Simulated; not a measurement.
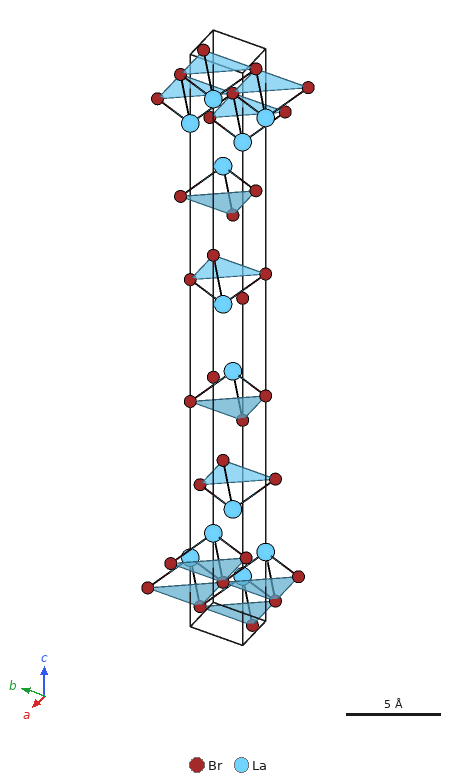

Fig. 1: The structure as given in the input (polyhedral view of the cell 3 times as large as that of the calculation, set on its symmetry axes, seen at an oblique angle; polyhedra are completed across the faces of the cell).

## Density-of-states calculation, with input and output: LaBr (part 1 of 2)

The run: density-of-states calculation of LaBr (R-3m, 4 atoms in the cell). Method and program: DFT PBE+U by linear response, scalar-relativistic, plane waves, PAW, no spin polarisation.

The structure derives from a Materials Project entry. It belongs to a series of runs on one base structure; here: U by linear-response.

The input
```yaml
crystal:
  lattice:
    - [2.0548064527, 1.1863430586, 10.751203557]
    - [-2.0548064527, 1.1863430586, 10.751203557]
    - [0.0, -2.3726861172, 10.751203557]
  atoms:
    - { symbol: Br, position: [0.6065316189, 0.6065316189, 0.6065316189] }
    - { symbol: Br, position: [0.3934683811, 0.3934683811, 0.3934683811] }
    - { symbol: La, position: [0.879328428, 0.879328428, 0.879328428] }
    - { symbol: La, position: [0.120671572, 0.120671572, 0.120671572] }
basis:
  ecutwfc: 420
  ecutrho_ratio: 4
kpoints:
  mp_grid: { grid: [8, 8, 8] }
hamiltonian:
  xc: pbe
  hubbard:
    sites: [{ species: La, l: f, u_eff: linear-response }]
    lr: { qmesh: [2, 2, 2] }
    projectors: all-electron-atomic
scf:
  occupations: { method: gaussian, width: 0.05 }
output:
  forces: true
  stress: true
  eigenvalues: true
  populations: true
  hubbard: { sites: [{ species: La, l: f }] }
  dos: { projected: true, de: 0.02 }
  write_density: true
  write_potential: true
  elf: true
  volumetric_format: npy
```

Launched with:
```bash
dft run input.yaml --threads 4 --pin off --max-ram 6144MiB --backend cpu --events-out ev --progress --plain --runs-dir out
```

Output
```
Warning: output.stress: scf.convergence.dr2_threshold = 1e-7 eV (the SCF's general default) is looser than the 4e-10 eV advised for a printed stress (1e-10 eV for each atom of the cell: 4). What an SCF threshold leaves in a stress goes as its square root, and in the free energy as the threshold itself, and one threshold admits the most on a small cell: of the crystals measured, under no hybrid functional and no lock of the moments, on runs that ended without the residual-converged pass, on stresses that held no estimate of that error, the worst erred by over 100 MPa in a component at 1e-7 eV an atom and by under 5 at 1e-10. Set scf.convergence.dr2_threshold to 4e-10 eV or tighter. The threshold is an SCF's pass mark: one that does not reach it within its budget of iterations ends unconverged, or closes short of it on a stop that the run arms, and scf.convergence.dr2_threshold's page says what that costs each kind of run
basis.fft_grid_basis auto: the FFT boxes are laid along the combinations [[1, -1, 0], [0, 1, 0], [0, -1, 1]] of the cell's own vectors, 4.110, 11.010 and 4.110 Å long. The dense box has 30×75×30 points. Along the cell's own vectors, as sized, it would have 75×75×75, 6.25 times as many. Of the 12 symmetry operations that the crystal satisfies within crystal.symmetry.tolerance (time reversal apart; of a slab, those that keep its plane) the dense box along the cell's own vectors carries 12, and the one as laid loses 8 of those. basis.fft_grid_basis: typed keeps the cell's own vectors: state it where this run's energies or levels are differenced outside the engine with another run's, or held beside a run that keeps those vectors. Those combinations have planes normal to reciprocal vector 3, as the cell's own vectors have. Each planar average written beside output.write_density, output.write_potential has a row for each plane of the box: 30. The volumetric files lie along those combinations, not along the cell's own vectors: a cube or XSF file states them, and fields.json those of NumPy files.
Br: projections on atomic orbitals take those of the free atom [Ar 3d10] 4s2 4p5, of charge +0.00 (hamiltonian.pseudopotentials.projection_atoms); the dataset's partial waves leave at most 2.8e-6 of an orbital's norm unspanned inside its sphere
La: projections on atomic orbitals take those of the free atom [Kr 4d10] 4f0 5s2 5p6 5d1 6s2, of charge +0.00 (hamiltonian.pseudopotentials.projection_atoms); the dataset's partial waves leave at most 1.9e-5 of an orbital's norm unspanned inside its sphere
Engine: dft, x86_64-unknown-linux-gnu
Pseudopotentials: kind: paw
Pseudopotential: Br, paw, valence charge 7, recommended cutoff 420 eV (normal), Br.paw
Pseudopotential: La, paw, valence charge 11, recommended cutoff 420 eV (normal), La.paw
Functional definition: PBE
  parameter kappa = 0.804
  parameter beta = 0.06672455060314922
  exchange = pbe_x(kappa = kappa, mu = beta*pi^2/3)
  correlation = pbe_c(beta = beta)
davidson cushion auto → on  (block headroom 4 < Hubbard manifold empty extent 14; pin scf.eigensolver.cushion to override)
LR-U cycle 1: input U_eff = [0.000, 0.000] eV
Crystal: 4 atoms, lattice volume = 157.250 Å³
Basis set: ecut = 420 eV, 3023 PW (Γ), FFT grids on a1−a2, a2, −a2+a3, exchange–correlation on 60×150×60 points (8 copies of the dense FFT grid, shifted against one another)
Bands: 22, of which v1, the nominal top of the filled ones, is band 18 counted from 1 (17 counted from 0)
Symmetry: 12 space group operations
Space group: R-3m (ITA 166), of the structure as read, at distance tolerance 5.4e-5 Å
k-points: 65 of 512
Non-local potential: Br, projectors of the file, l = 0: 2, l = 1: 2, l = 2: 2
Non-local potential: La, projectors of the file, l = 0: 3, l = 1: 2, l = 2: 2, l = 3: 3
PAW form: soft (Blöchl's): semilocal exchange-correlation on the pseudo side does not see the compensation charge
PAW one-centre angular grid: Br, 110 points (default); XC on 64 Gauss nodes
PAW one-centre angular grid: La, 590 points (default); XC on 64 Gauss nodes
Initial density: superposition of atomic densities (chi_scale 0.1, normalization cell, long waves of neutral atoms under a Hubbard term (reshape's long-wave potential 1.88 eV rms, cloud 3.27 Å wide))
Initial wavefunctions: pseudopotential atomic-orbital guess
Functional: x = pbe(κ = 0.804, μ = 0.2195149727645171), c = pbe(β = 0.06672455060314922)
SCF iter   1: F=—  HF=-18085.552513 eV  |F-HF|=—  |Δ(HF+E_count)|=         —  Δρ=1.57e-1  dr2=2.86e2  ethr=1.00e-1  ⟨swp⟩=3.1  Hψ=4983  notcnv=0
preconditioner: auto → LDOS  [metal: Δε(μ)=0.006 eV  Ē_g=3.168 eV  σ=0.050 eV  W_gap=0.07  n_scr=30 (ndim 8)  ℏωp=13.2 eV  f_vac=0.101  D(μ)=18.30/eV (n_scr^D=224)  β→1.0]
SCF iter   2: F=—  HF=-18081.724341 eV  |F-HF|=—  |Δ(HF+E_count)|=    3.83e0  Δρ=2.26e-1  dr2=8.30e1  ethr=1.00e-1  ⟨swp⟩=5.2  Hψ=5034  notcnv=0
SCF iter   3: F=—  HF=-18071.719650 eV  |F-HF|=—  |Δ(HF+E_count)|=    1.00e1  Δρ=1.10e-1  dr2=1.93e1  ethr=1.00e-1  ⟨swp⟩=2.8  Hψ=3248  notcnv=0
SCF iter   4: F=—  HF=-18072.001975 eV  |F-HF|=—  |Δ(HF+E_count)|=   2.82e-1  Δρ=2.45e-2  dr2=4.73e0  ethr=5.35e-2  ⟨swp⟩=8.2  Hψ=4770  notcnv=0
SCF iter   5: F=—  HF=-18071.650105 eV  |F-HF|=—  |Δ(HF+E_count)|=   3.52e-1  Δρ=1.69e-2  dr2=1.82e0  ethr=1.31e-2  ⟨swp⟩=6.0  Hψ=3859  notcnv=0  defer=72
iter 6 solved again at ethr=3.81e-4 eV; its pass at ethr=5.06e-3 eV (dr2=1.37e-1 eV) is discarded
SCF iter   6: F=—  HF=-18071.449194 eV  |F-HF|=—  |Δ(HF+E_count)|=   2.01e-1  Δρ=8.69e-3  dr2=1.42e-1  ethr=3.81e-4  ⟨swp⟩=6.7  Hψ=9338  notcnv=0  defer=159
SCF iter   7: F=—  HF=-18071.416962 eV  |F-HF|=—  |Δ(HF+E_count)|=   3.22e-2  Δρ=5.49e-3  dr2=6.60e-2  ethr=3.81e-4  ⟨swp⟩=3.9  Hψ=3623  notcnv=0  defer=190
SCF iter   8: F=—  HF=-18071.397605 eV  |F-HF|=—  |Δ(HF+E_count)|=   1.94e-2  Δρ=1.47e-3  dr2=5.61e-3  ethr=1.83e-4  ⟨swp⟩=7.7  Hψ=5122  notcnv=0  defer=121
SCF iter   9: F=—  HF=-18071.397241 eV  |F-HF|=—  |Δ(HF+E_count)|=   3.64e-4  Δρ=1.06e-3  dr2=2.97e-3  ethr=1.56e-5  ⟨swp⟩=7.1  Hψ=5380  notcnv=1  defer=61
SCF iter  10: F=—  HF=-18071.396472 eV  |F-HF|=—  |Δ(HF+E_count)|=   7.69e-4  Δρ=3.13e-4  dr2=5.38e-4  ethr=8.24e-6  ⟨swp⟩=4.5  Hψ=3490  notcnv=0  defer=61
SCF iter  11: F=—  HF=-18071.396526 eV  |F-HF|=—  |Δ(HF+E_count)|=   5.37e-5  Δρ=1.34e-4  dr2=3.30e-5  ethr=1.50e-6  ⟨swp⟩=6.1  Hψ=4436  notcnv=0  defer=16
SCF iter  12: F=—  HF=-18071.396546 eV  |F-HF|=—  |Δ(HF+E_count)|=   1.97e-5  Δρ=8.00e-5  dr2=1.40e-5  ethr=9.16e-8  ⟨swp⟩=5.4  Hψ=5021  notcnv=0  defer=4
SCF iter  13: F=—  HF=-18071.396542 eV  |F-HF|=—  |Δ(HF+E_count)|=   3.72e-6  Δρ=1.83e-5  dr2=1.31e-6  ethr=3.88e-8  ⟨swp⟩=4.2  Hψ=4136  notcnv=0  defer=3
SCF iter  14: F=—  HF=-18071.396542 eV  |F-HF|=—  |Δ(HF+E_count)|=   2.14e-7  Δρ=7.58e-6  dr2=3.19e-7  ethr=3.64e-9  ⟨swp⟩=5.0  Hψ=3545  notcnv=0
SCF iter  15: F=—  HF=-18071.396542 eV  |F-HF|=—  |Δ(HF+E_count)|=   9.08e-9  Δρ=1.80e-6  dr2=7.42e-9  ethr=8.87e-10  ⟨swp⟩=5.1  Hψ=4065  notcnv=0
SCF iter  16: F=—  HF=-18071.396542 eV  |F-HF|=—  |Δ(HF+E_count)|=   6.37e-9  Δρ=9.53e-7  dr2=2.76e-9  ethr=2.06e-11  ⟨swp⟩=6.0  Hψ=5655  notcnv=0
SCF iter  17: F=—  HF=-18071.396542 eV  |F-HF|=—  |Δ(HF+E_count)|=  4.15e-10  Δρ=3.86e-7  dr2=5.95e-10  ethr=7.66e-12  ⟨swp⟩=3.5  Hψ=3448  notcnv=0
SCF iter  18: F=—  HF=-18071.396542 eV  |F-HF|=—  |Δ(HF+E_count)|=  3.64e-11  Δρ=2.12e-7  dr2=1.15e-10  ethr=1.65e-12  ⟨swp⟩=4.7  Hψ=4188  notcnv=0
SCF iter  19: F=—  HF=-18071.396542 eV  |F-HF|=—  |Δ(HF+E_count)|=  2.55e-11  Δρ=7.77e-8  dr2=1.85e-11  ethr=1.00e-12  ⟨swp⟩=2.0  Hψ=2973  notcnv=0
SCF iter  20: F=-18071.396542 eV  HF=-18071.396542 eV  |F-HF|=3.64e-12  |Δ(HF+E_count)|=  3.64e-12  Δρ=1.37e-8  dr2=5.55e-13  ethr=1.00e-12  ⟨swp⟩=2.0  Hψ=2972  notcnv=0
SCF 1 converged in 20 iterations: F = -18071.396542 eV  dr2 = 5.55e-13
  greatest PAW one-centre occupation: 0.972 electrons in one spin orbital (limit 2), on the La atom at site 3 (counted from 0), in its partial waves of l = 0
LR-U reference ψ shed before the perturbed-orbit SCFs — 0.07 GiB of wavefunction and exchange-operator storage released
NSCF: frozen V_eff on 65 k-points
NSCF: frozen V_eff on 300 k-points
DFPT response loops at q = (0, 0, -0.5) (fractional): preconditioner auto → Kerker (q_TF=auto, 2.134 Å⁻¹) (partly filled bands, converged f_vac=0.097); β = 1.00, the filter's whole step (`scf.mixing.beta` (0.50) is not read by the response loops under this deck's `scf.mixing.preconditioner`; to damp them name `kerker` or `kerker_dos`, under which they read `scf.mixing.beta`, and type it under 1.00, their step now; both keys bind the ground state too); Broyden in place of MSR1
NSCF: frozen V_eff on 300 k-points
DFPT response loops at q = (0, -0.5, -0.5) (fractional): mixed as the last ones told, above
NSCF: frozen V_eff on 65 k-points
DFPT response loops at q = (0, 0, 0) (fractional): mixed as the last ones told, above
NSCF: frozen V_eff on 130 k-points
DFPT response loops at q = (-0.5, -0.5, -0.5) (fractional): mixed as the last ones told, above
LR-U cycle 1: largest |computed − input| of the U and V asked for = 2.5871 eV
LR-U result after 1 cycle(s), on the 2×2×2 q mesh at shift [0, 0, 0]:
  orbit [2, 3]: n₀ = 0.2326, χ₀ = -0.1722 eV⁻¹, χ = -0.1191 eV⁻¹, U = 2.587 eV (written back: yes)
  q = [0.0000, 0.0000, 0.0000], weight 0.1250: sites [2] shifted on 65 pairs of k-points with 22 bands, 7 passes, the loops' stops and last bands leave some 4.0e-5 eV⁻¹ in χ
  q = [0.0000, 0.0000, -0.5000], weight 0.3750: sites [2] shifted on 150 pairs of k-points with 22 bands, 7 passes, the loops' stops and last bands leave some 3.9e-5 eV⁻¹ in χ
  q = [0.0000, -0.5000, -0.5000], weight 0.3750: sites [2] shifted on 150 pairs of k-points with 22 bands, 7 passes, the loops' stops and last bands leave some 4.1e-5 eV⁻¹ in χ
  q = [-0.5000, -0.5000, -0.5000], weight 0.1250: sites [2] shifted on 65 pairs of k-points with 22 bands, 11 passes, the loops' stops and last bands leave some 5.7e-5 eV⁻¹ in χ
```

The run behind this (4 atoms in its input) needed 40 s of wall time on 4 threads of AMD EPYC 9R45 (Zen 5). The host was shared, so the time is rough. The program was a development build.
